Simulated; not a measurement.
# Si2H5O radical: a spread of methods and bases, part 2 of 2

Gaussian basis; the settings change from run to run.

### Step 7. BHLYP/6-31G*

This run has D3(BJ) dispersion, relativity set to scalar.

Input file in.yaml:

```yaml
crystal:
  periodic: [false, false, false]
  atoms:
    - {symbol: Si, position_ang: [-1.280998, 0.933340, -0.865997]}
    - {symbol: O, position_ang: [-0.352836, -0.279040, -0.276270]}
    - {symbol: Si, position_ang: [0.764893, -0.722983, 0.836047]}
    - {symbol: H, position_ang: [-1.903296, 0.457948, -2.133128]}
    - {symbol: H, position_ang: [-0.439666, 2.141590, -1.119837]}
    - {symbol: H, position_ang: [1.292275, -2.054092, 0.452450]}
    - {symbol: H, position_ang: [0.138196, -0.800337, 2.180547]}
    - {symbol: H, position_ang: [1.873533, 0.266475, 0.870288]}
basis:
  gaussian: {orbitals: "6-31G*"}
magnetization: {spin_polarized: true, initial_magnetization: 1}
hamiltonian: {xc: {name: BHLYP}, dispersion: d3bj, pseudopotentials: {relativity: scalar}}
output: {forces: true}
```

The run is started by

```console
$ dft run in.yaml --threads 2 --pin off --events-out ev --progress --plain --max-ram 32768MiB --backend cpu
```

Output:

```text
Functional definition: BHLYP
  name "BHLYP"
  cite "Becke, J. Chem. Phys. 98, 1372 (1993) doi:10.1063/1.464304"
  cite "Becke, Phys. Rev. A 38, 3098 (1988) doi:10.1103/PhysRevA.38.3098"
  cite "Lee, Yang & Parr, Phys. Rev. B 37, 785 (1988) doi:10.1103/PhysRevB.37.785"
  parameter a = 0.5
  exchange = (1 - a)*b88_x + a*exact_x
  correlation = lyp_c
617 factors; integrals over basis functions are off by at most 9.1e-4 eV
mean field evaluation 1: about -17909.6689 eV, gradient 3.0e1 eV
mean field evaluation 2: about -17906.9597 eV, gradient 4.1e1 eV
mean field evaluation 4: about -17912.8574 eV, gradient 2.2e-1 eV
mean field evaluation 8: about -17912.8873 eV, gradient 3.3e-2 eV
mean field evaluation 16: about -17912.8873 eV, gradient 3.4e-5 eV
mean field -17912.88732647 eV, -658.2864674566 hartree, gradient 3.4e-5 eV, S^2 0.751611; 0 other end points of the search recorded, 0 dependent functions left out
the calculation of the forces begins
reference -17912.88749549 eV, -658.2864736680 hartree; 21, 20 occupied and 42, 43 virtual orbitals, 617 factors
Total energy: -17913.11648979 eV, -658.2948890534 hartree
Relativity: scalar
Atom 0 at    -1.280998     0.933340    -0.865997 Å, force    -0.050346     0.124164    -0.202627 eV/Å
Atom 1 at    -0.352836    -0.279040    -0.276270 Å, force     0.051840    -0.048425     0.033412 eV/Å
Atom 2 at     0.764893    -0.722983     0.836047 Å, force     0.092442    -0.087411     0.087965 eV/Å
Atom 3 at    -1.903296     0.457948    -2.133128 Å, force     0.079554     0.092539     0.140092 eV/Å
Atom 4 at    -0.439666     2.141590    -1.119837 Å, force    -0.106287    -0.134534     0.001251 eV/Å
Atom 5 at     1.292275    -2.054092     0.452450 Å, force    -0.049601     0.195715     0.090102 eV/Å
Atom 6 at     0.138196    -0.800337     2.180547 Å, force     0.124078     0.009012    -0.171606 eV/Å
Atom 7 at     1.873533     0.266475     0.870288 Å, force    -0.141680    -0.151060     0.021410 eV/Å
Dipole moment:     0.030378     0.066940     0.076752 e Å
```

Wall time 2.1 s (2 threads, shared host).

Largest force 0.243 eV/Å, dipole 0.51 D, ⟨S²⟩ 0.752.

### Step 8. B2PLYP/x2c-TZVPPall

This run has a grid of angular degree 11.

Edit in.yaml of step 7 so:

```diff
@@ -12,5 +12,5 @@
 basis:
-  gaussian: {orbitals: "6-31G*"}
+  gaussian: {orbitals: x2c-TZVPPall, final_grid: {core_spheres: 5, valence_spheres: 4, degree: 11}}
 magnetization: {spin_polarized: true, initial_magnetization: 1}
-hamiltonian: {xc: {name: BHLYP}, dispersion: d3bj, pseudopotentials: {relativity: scalar}}
+hamiltonian: {xc: {name: B2PLYP}}
 output: {forces: true}
```

Same command.

Output:

```text
Functional definition: B2PLYP
  name "B2PLYP"
  cite "Grimme, J. Chem. Phys. 124, 034108 (2006) doi:10.1063/1.2148954"
  cite "Becke, Phys. Rev. A 38, 3098 (1988) doi:10.1103/PhysRevA.38.3098"
  cite "Lee, Yang & Parr, Phys. Rev. B 37, 785 (1988) doi:10.1103/PhysRevB.37.785"
  parameter a = 0.53
  parameter c = 0.27
  exchange = (1 - a)*b88_x + a*exact_x
  correlation = (1 - c)*lyp_c + c*(mp2_os + mp2_ss)
1062 factors; integrals over basis functions are off by at most 9.9e-4 eV
mean field evaluation 1: about -17904.4146 eV, gradient 3.2e1 eV
mean field evaluation 2: about -17904.5304 eV, gradient 3.3e1 eV
mean field evaluation 4: about -17907.9903 eV, gradient 2.5e0 eV
mean field evaluation 8: about -17908.0381 eV, gradient 1.2e-1 eV
mean field evaluation 16: about -17908.0384 eV, gradient 4.6e-4 eV
mean field -17908.03841485 eV, -658.1082732415 hartree, gradient 7.1e-6 eV, S^2 0.752744; 0 other end points of the search recorded, 0 dependent functions left out
11 core orbitals not correlated: weight in the atoms' cores, before any rotation towards them, 1.000 or more for the frozen orbitals, at most 0.000 for the correlated occupied ones
reference -17908.03861039 eV, -658.1082804274 hartree; 10, 9 occupied and 164, 165 virtual orbitals, 1062 factors
second order -15.38603908 eV of doubles, -0.00000000 eV of singles
the calculation of the forces begins
Total energy: -17912.19284094 eV, -658.2609455843 hartree
Relativity: scalar
Atom 0 at    -1.280998     0.933340    -0.865997 Å, force    -0.094272     0.182140    -0.194889 eV/Å
Atom 1 at    -0.352836    -0.279040    -0.276270 Å, force     0.043418    -0.050318    -0.042564 eV/Å
Atom 2 at     0.764893    -0.722983     0.836047 Å, force     0.171811    -0.090437     0.213459 eV/Å
Atom 3 at    -1.903296     0.457948    -2.133128 Å, force     0.060161     0.052714     0.124051 eV/Å
Atom 4 at    -0.439666     2.141590    -1.119837 Å, force    -0.073434    -0.131006     0.012796 eV/Å
Atom 5 at     1.292275    -2.054092     0.452450 Å, force    -0.056872     0.159106     0.051017 eV/Å
Atom 6 at     0.138196    -0.800337     2.180547 Å, force     0.089694    -0.002515    -0.155379 eV/Å
Atom 7 at     1.873533     0.266475     0.870288 Å, force    -0.140506    -0.119683    -0.008491 eV/Å
Dipole moment:     0.034319     0.029203     0.056929 e Å
```

It took 13 s on 2 threads, shared host; peak memory 0.86 GiB.

Largest force 0.289 eV/Å, dipole 0.35 D, ⟨S²⟩ 0.753.

### Step 9. MP2/def2-TZVPD

This run has multiplicity 4, a grid of angular degree 47, a point charge of -1.00 e beside it, correlated electrons set to all.

Edit in.yaml of step 8 so:

```diff
@@ -12,5 +12,5 @@
 basis:
-  gaussian: {orbitals: x2c-TZVPPall, final_grid: {core_spheres: 5, valence_spheres: 4, degree: 11}}
-magnetization: {spin_polarized: true, initial_magnetization: 1}
-hamiltonian: {xc: {name: B2PLYP}}
-output: {forces: true}
+  gaussian: {orbitals: def2-TZVPD, final_grid: {core_spheres: 20, valence_spheres: 16, degree: 47}, point_charges: [{charge: -1.00, position_ang: [4.964, -0.176, -0.658]}]}
+magnetization: {spin_polarized: true, initial_magnetization: 3}
+hamiltonian: {xc: {name: HF}}
+correlation: {method: mp2, electrons: all}
```

Same command.

Output:

```text
Functional definition: HF
  name "HF"
  cite "Fock, Z. Phys. 61, 126 (1930) doi:10.1007/BF01340294"
  parent pbe
  exchange = exact_x
  correlation = 0
1147 factors; integrals over basis functions are off by at most 7.7e-4 eV
mean field evaluation 1: about -17831.5764 eV, gradient 2.6e1 eV
mean field evaluation 2: about -17831.5869 eV, gradient 2.6e1 eV
mean field evaluation 4: about -17835.5585 eV, gradient 3.7e0 eV
mean field evaluation 8: about -17835.9915 eV, gradient 5.4e-1 eV
mean field evaluation 16: about -17836.5487 eV, gradient 5.8e-2 eV
mean field evaluation 32: about -17836.5487 eV, gradient 1.3e-1 eV
mean field evaluation 64: about -17836.1898 eV, gradient 4.6e-2 eV
mean field evaluation 96: about -17834.7532 eV, gradient 3.5e0 eV
mean field evaluation 128: about -17835.9991 eV, gradient 1.6e-1 eV
mean field evaluation 160: about -17836.4595 eV, gradient 2.4e0 eV
mean field -17836.54884776 eV, -655.4810801081 hartree, gradient 8.9e-6 eV, S^2 3.767814; 13 other end points of the search recorded, 0 dependent functions left out
reference -17836.54884776 eV, -655.4810801081 hartree; 22, 19 occupied and 149, 152 virtual orbitals, 1147 factors
second order -17.69045781 eV of doubles, -0.00000000 eV of singles
Total energy: -17854.23930556 eV, -656.1311924414 hartree
```

Wall time 40 s (2 threads, shared host); peak memory 0.51 GiB.

⟨S²⟩ 3.768.

### Step 10. B97/aug-pcseg-2

Options: restricted open-shell orbitals, a grid of angular degree 23.

Edit in.yaml of step 9 so:

```diff
@@ -12,5 +12,5 @@
 basis:
-  gaussian: {orbitals: def2-TZVPD, final_grid: {core_spheres: 20, valence_spheres: 16, degree: 47}, point_charges: [{charge: -1.00, position_ang: [4.964, -0.176, -0.658]}]}
-magnetization: {spin_polarized: true, initial_magnetization: 3}
-hamiltonian: {xc: {name: HF}}
-correlation: {method: mp2, electrons: all}
+  gaussian: {orbitals: aug-pcseg-2, final_grid: {core_spheres: 8, valence_spheres: 7, degree: 23}}
+magnetization: {spin_polarized: false, initial_magnetization: 1}
+hamiltonian: {xc: {name: B97}}
+output: {forces: true}
```

Same command.

Output:

```text
Functional definition: B97
  name "B97"
  cite "Becke, J. Chem. Phys. 107, 8554 (1997) doi:10.1063/1.475007"
  parameter cx = 0.1943
  parameter cx0 = 0.8094
  parameter cx1 = 0.5073
  parameter cx2 = 0.7481
  parameter css0 = 0.1737
  parameter css1 = 2.3487
  parameter css2 = -2.4868
  parameter cos0 = 0.9454
  parameter cos1 = 0.7471
  parameter cos2 = -4.5961
  exchange = spin_sum(e_x_unif_s*poly(b97_u_x, cx0, cx1, cx2)) + cx*exact_x
  correlation = spin_sum(e_c_pw_same_spin*poly(b97_u_same, css0, css1, css2))
      + integral(e_c_pw_opposite_spin*poly(b97_u_opposite, cos0, cos1, cos2))
1190 factors; their error is unknown
mean field evaluation 1: about -17877.6652 eV, gradient 5.6e1 eV
mean field evaluation 2: about -17851.1628 eV, gradient 1.2e2 eV
mean field evaluation 4: about -17883.0273 eV, gradient 2.8e0 eV
mean field evaluation 8: about -17883.0428 eV, gradient 3.0e-2 eV
mean field evaluation 16: about -17883.1021 eV, gradient 7.6e-6 eV
mean field -17883.10208499 eV, -657.1918800212 hartree, gradient 7.7e-6 eV, S^2 0.750000; 0 other end points of the search recorded, 0 dependent functions left out
the calculation of the forces begins
reference -17883.10214897 eV, -657.1918823728 hartree; 21, 20 occupied and 240, 241 virtual orbitals, 1190 factors
Total energy: -17883.10214897 eV, -657.1918823728 hartree
Atom 0 at    -1.280998     0.933340    -0.865997 Å, force    -0.154763     0.150502    -0.079535 eV/Å
Atom 1 at    -0.352836    -0.279040    -0.276270 Å, force    -0.018288    -0.072003    -0.056356 eV/Å
Atom 2 at     0.764893    -0.722983     0.836047 Å, force     0.161929    -0.090404     0.150870 eV/Å
Atom 3 at    -1.903296     0.457948    -2.133128 Å, force     0.006072     0.006530    -0.004930 eV/Å
Atom 4 at    -0.439666     2.141590    -1.119837 Å, force     0.005172     0.000604    -0.010671 eV/Å
Atom 5 at     1.292275    -2.054092     0.452450 Å, force    -0.002417     0.021081     0.013802 eV/Å
Atom 6 at     0.138196    -0.800337     2.180547 Å, force     0.014265    -0.000199    -0.017820 eV/Å
Atom 7 at     1.873533     0.266475     0.870288 Å, force    -0.011968    -0.016111     0.004640 eV/Å
Dipole moment:     0.049664     0.016778     0.047393 e Å
```

It took 9.5 s on 2 threads, shared host; peak memory 0.77 GiB.

Largest force 0.239 eV/Å, dipole 0.34 D.

### Step 11. The runs in one table

| level | charge | multiplicity | geometry | functions | energy (eV) | time |
| --- | --- | --- | --- | --- | --- | --- |
| RPA/STO-3G | 0 | 4 | relaxed | 28 | -17626.842 | 2 s |
| rPW86-PBE/aug-cc-pVTZ | 0 | 2 | relaxed | 261 | -17905.846 | 20 s |
| PBE0/def2-TZVP | 0 | 2 | relaxed, point charge | 135 | -17877.414 | 3.3 s |
| CAM-B3LYP/cc-pVTZ-DK | 0 | 2 | shaken | 168 | -17919.214 | 16 s |
| LC-wPBE/aug-cc-pVDZ | 0 | 2 | relaxed, point charge | 122 | -17877.784 | 3.9 s |
| BHLYP/6-31G* | 0 | 2 | relaxed | 63 | -17913.116 | 2.1 s |
| B2PLYP/x2c-TZVPPall | 0 | 2 | relaxed | 185 | -17912.193 | 13 s |
| MP2/def2-TZVPD | 0 | 4 | relaxed, point charge | 171 | -17854.239 | 40 s |
| B97/aug-pcseg-2 | 0 | 2 | relaxed | 261 | -17883.102 | 9.5 s |

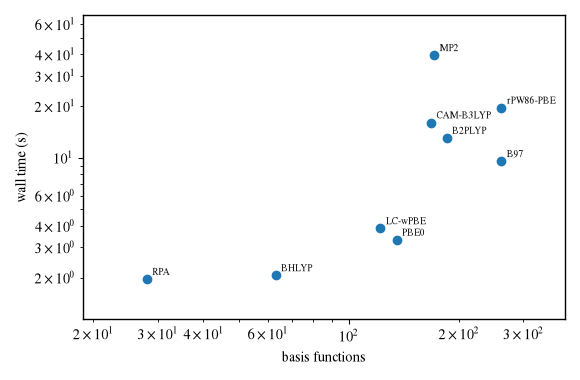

Wall time against the number of basis functions (shared host).

### Step 12. Summary of results

The summary covers parts 1 to 2.

| quantity | value |
| --- | --- |
| runs | 9 |
| quickest | RPA/STO-3G, 2 s |
| slowest | MP2/def2-TZVPD, 40 s |
| spread of total energies, same state and geometry | 30.0 eV |
| dipole, same state and geometry | 0.34 to 0.51 D |

In words: MP2/def2-TZVPD took 20 times as long as RPA/STO-3G. The jobs differ in tasks and options as well as level. Total energies at one charge and spin differ by 30 eV between levels, so only differences within one level mean anything. Some of these runs are scalar-relativistic and others not, which shifts the totals of all-electron atoms past neon by eV; core potentials, where a basis has them, take the core out of the total altogether. At the PBE0-D4/def2-TZVP geometry and in the same state, runs without warnings or point charges leave forces up to 0.86 eV/Å (rPW86-PBE/aug-cc-pVTZ). At that geometry and state the dipole changes by 50 % between the lowest and highest value.
